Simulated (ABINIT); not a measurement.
# Beyond one shot: SnS2 (Berndtite-2T), part 3 of 3

How far does self-consistency move the gap of SnS2 (Berndtite-2T)?

ABINIT 10.8.3; PBEsol and many-body steps on it, plane waves. Known limits of the many-body steps: not at the basis limit; no spin-orbit coupling; coarse k mesh.

So far. Step 8 (evGW0, cycle 4): Against the cycle before, the gap moves by −0.003 eV. Step 11 (evGW, cycle 1): Against G0W0 in ABINIT (3×3×2 mesh, 98 bands, screening to 130.6 eV, Godby-Needs plasmon pole), the gap moves by +0.274 eV.

The database entry behind the starting cell differs from later determinations by our own check (c about 0.5 % short), so it need not match the best structure at ambient conditions.

### 13. Screening, 3×3×2 mesh, 98 bands, screening to 130.6 eV

This step: RPA screening on PBEsol from quasiparticle energies, plane waves, norm-conserving pseudopotentials.

File run.abi:

```
acell 3*1.0 Angstrom
rprim 
  3.639000000016 -0.000000000004 0.000000000000
  -1.819500000005 3.151466444388 0.000000000000
  0.000000000000 0.000000000000 5.868000000000
ntypat 2
znucl 50 16
natom 3
typat 1 2 2
xred 
  0.000000000000 0.000000000000 0.000000000000
  0.333333333333 0.666666666667 0.250000000000
  0.666666666667 0.333333333333 0.750000000000
pp_dirpath "pseudos"
pseudos "Sn.upf, S.upf"
ecut 38
ngkpt 3 3 2
nshiftk 1
shiftk 0 0 0
kptopt 1
chksymbreak 0
istwfk *1
occopt 1
irdwfk 1
optdriver 3
nband 98
ecuteps 4.8
inclvkb 2
awtr 1
symchi 1
irdqps 1
gwcalctyp 10
nqptdm 5
qptdm 
  0.3333333333 0.0000000000 0.0000000000
  0.3333333333 0.3333333333 0.0000000000
  0.0000000000 0.0000000000 0.5000000000
  0.3333333333 0.0000000000 0.5000000000
  0.3333333333 0.3333333333 0.5000000000
indata_prefix "in"
outdata_prefix "out"
tmpdata_prefix "tmp"
```

File mrgscr.stdin:

```
2
merged
q0_SCR
out_SCR
1
```

Launch:

```bash
$ OMP_NUM_THREADS=1 mpirun -n 8 abinit run.abi > log; mrgscr < mrgscr.stdin
```

Numbers of over 12 decimals in the logs are rounded to 6 here.

The program printed:

```text
.Version 10.8.3 of ABINIT. v10.8.2 released Aug 2026.

 Symmetries : space group P-3 m 1 (#164); Bravais hP (primitive hexag.)
[... echo of the input left out ...]
== DATASET  1 ==================================================================
-   mpi_nproc: 8, omp_nthreads: 1 (-1 if OMP is not activated)

--- !DatasetInfo
iteration_state: {dtset: 1, }
dimensions: {natom: 3, nkpt: 6, mband: 98, nsppol: 1, nspinor: 1, nspden: 1, mpw: 5155, }
cutoff_energies: {ecut:  38.0, pawecutdg:  -1.0, }
[...]
q-point number  1        q = ( 0.333333, 0.000000, 0.000000) [r.l.u.]
--------------------------------------------------------------------------------
[... chi0 elements left out ...]
  Average fulfillment of the sum rule on Im[epsilon] for q-point    2 :     63.65  [%]

--------------------------------------------------------------------------------
  q-point number  2        q = ( 0.333333, 0.333333, 0.000000) [r.l.u.]
--------------------------------------------------------------------------------
[... chi0 elements left out ...]
  Average fulfillment of the sum rule on Im[epsilon] for q-point    3 :     60.39  [%]

 [... 3 further q-points ...]
```

Run time: 8.3 s. Hardware: 8 MPI ranks of Arm Neoverse V1, shared host; peak memory 1.2 GiB.

Numbers from this step:

- plasma frequency: 26.39 eV
- plane waves in the screening matrix: 245

This screening reads the quasiparticle levels of the cycle before.

### 14. evGW, cycle 2

This step: evGW on PBEsol, plane waves, norm-conserving pseudopotentials.

Changes to run.abi since step 13:

```diff
@@ -24,12 +24,10 @@
 irdwfk 1
-optdriver 3
+optdriver 4
 nband 98
-ecuteps 4.8
-inclvkb 2
-awtr 1
-symchi 1
-irdqps 1
 gwcalctyp 10
-nqptdm 5
-qptdm 
+ecutsigx 38
+symsigma 1
+nkptgw 6
+kptgw 
+  0.0000000000 0.0000000000 0.0000000000
   0.3333333333 0.0000000000 0.0000000000
@@ -39,2 +37,13 @@
   0.3333333333 0.3333333333 0.5000000000
+bdgw 
+  12 21
+  12 21
+  12 21
+  12 21
+  12 21
+  12 21
+ecuteps 4.8
+irdscr 1
+ppmodel 1
+irdqps 1
 indata_prefix "in"
```

Launch:

```bash
$ OMP_NUM_THREADS=1 mpirun -n 8 abinit run.abi > log
```

The program printed:

```text
.Version 10.8.3 of ABINIT. v10.8.2 released Aug 2026.

 Symmetries : space group P-3 m 1 (#164); Bravais hP (primitive hexag.)
[... echo of the input left out ...]
== DATASET  1 ==================================================================
-   mpi_nproc: 8, omp_nthreads: 1 (-1 if OMP is not activated)

--- !DatasetInfo
iteration_state: {dtset: 1, }
dimensions: {natom: 3, nkpt: 6, mband: 98, nsppol: 1, nspinor: 1, nspden: 1, mpw: 5155, }
cutoff_energies: {ecut:  38.0, pawecutdg:  -1.0, }
[...]
.  kptgw no:  4; Maximum DeltaE = (   0.025   0.019) for band index:  1
.  kptgw no:  5; Maximum DeltaE = (  -0.001  -0.001) for band index: 10
.  kptgw no:  6; Maximum DeltaE = (  -0.001  -0.001) for band index:  1

== END DATASET(S) ==============================================================
================================================================================

 -outvars: echo values of variables after computation  --------
           etotal      0.0000000000E+00
            nband          98
             nkpt           6
          spgroup         164
 [... the other variables as echoed above ...]

 Calculation completed.
```

It took 25 s on 8 MPI ranks; peak memory 1.8 GiB.

This step gave:

```
quasiparticle gap on the mesh                         : 3.076 eV
gap of the density functional on the mesh             : 1.819 eV
k of the valence top                                  : 0, 0, 0
k of the conduction bottom                            : 0.3333, 0, 0.5
least direct quasiparticle gap on the computed points : 3.151 eV
```

Against the cycle before, the gap moves by +0.006 eV.

### 15. The runs together

Times are wall times on 8 MPI ranks of Arm Neoverse V1, shared host, good to a factor of about two. A run's time includes the screening step that it read.

| run | mesh | bands | screening cutoff (eV) | DFT gap (eV) | gap on the mesh (eV) | direct (eV) | ε∞ used | time |
| --- | --- | --- | --- | --- | --- | --- | --- | --- |
| G0W0 | 3×3×2 | 98 | 130.6 | 1.819 | 2.796 | 2.862 | 11.87 | 18 s |
| evGW0, cycle 1 | 3×3×2 | 98 | 130.6 | 1.819 | 3.062 | 3.133 | 11.87 | 37 s |
| evGW0, cycle 2 | 3×3×2 | 98 | 130.6 | 1.819 | 2.894 | 2.964 | 11.87 | 37 s |
| evGW0, cycle 3 | 3×3×2 | 98 | 130.6 | 1.819 | 2.916 | 2.986 | 11.87 | 37 s |
| evGW0, cycle 4 | 3×3×2 | 98 | 130.6 | 1.819 | 2.913 | 2.983 | 11.87 | 37 s |
| evGW, cycle 1 | 3×3×2 | 98 | 130.6 | 1.819 | 3.070 | 3.144 | 9.53 | 40 s |
| evGW, cycle 2 | 3×3×2 | 98 | 130.6 | 1.819 | 3.076 | 3.151 | 9.28 | 40 s |

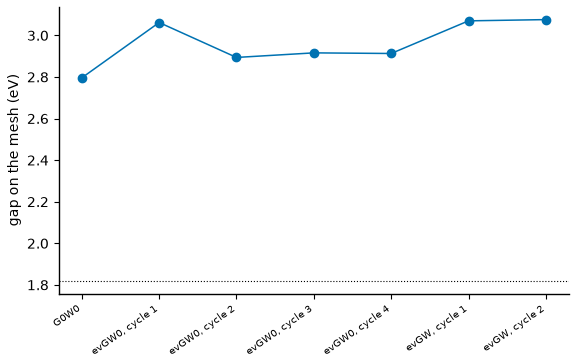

The gap through the cycles; the dotted line is the starting gap.

### 16. Results

| Quantity | Value |
| --- | --- |
| G0W0 | 2.796 eV |
| evGW0, cycle 1 | 3.062 eV |
| evGW0, cycle 2 | 2.894 eV |
| evGW0, cycle 3 | 2.916 eV |
| evGW0, cycle 4 | 2.913 eV |
| evGW, cycle 1 | 3.070 eV |
| evGW, cycle 2 | 3.076 eV |
| known limits | not at the basis limit; no spin-orbit coupling; coarse k mesh |

**Reading.** Only the bands that the input lists are updated; the others, empty or deep, keep the functional's energies or take a rigid shift. The evGW loop starts from the last levels of evGW0, so its cycles and time come on top of those. evGW0 ends at 2.91 eV, +0.12 eV from G0W0, after 4 cycles that took 1.7 min beside the first screening; the last moved the gap by 0.003 eV. evGW ends at 3.08 eV, +0.28 eV from G0W0, after 2 cycles that took 79 s beside the first screening; the last moved the gap by 0.006 eV. The first cycle of evGW0 takes the full correction, without the factor Z, so it overshoots the one-shot value. Bands and cutoff are finite, so the gap is not at the basis limit. The miss can reach some tenths of an eV and take either sign; the mesh is an error of its own. A denser mesh or path gives a starting gap of 1.32 eV: the GW mesh misses a band edge, so its gaps are not the fundamental one. The 3×3×2 mesh is coarse for this cell, which bears on the long-range parts of exchange and screening. In the updated screening the q = 0 part is built from Kohn-Sham bands under a rigid shift, the other q from the quasiparticle levels. The many-body steps are scalar-relativistic: spin-orbit coupling is not in them.

[Paths, hosts, dates, memory and timing lines, banners, echoed tables and standing remarks are left out of the program output.]

[Logs are printed without paths, hosts, clocks, repeated set-up lines and the standing remarks that a program may print on its own settings, such as how far it seeks lower states.]

[Runs of the session that timed out or met a known fault of the program may be left out.]

[Hosts, paths, dates, database ids (printed as entryN), source tags and the programs' standing remarks are cut or masked in the printed files.]

[G0W0 gaps are taken among the corrected bands and points alone; a level outside them can change the order at an edge.]

[Where the unnamed code stands beside ABINIT at settings called matched, ABINIT's density can come from a denser mesh and the files from another edition; pairs whose starting gaps differed by over 0.03 eV were left out, so agreement reads better than it is.]
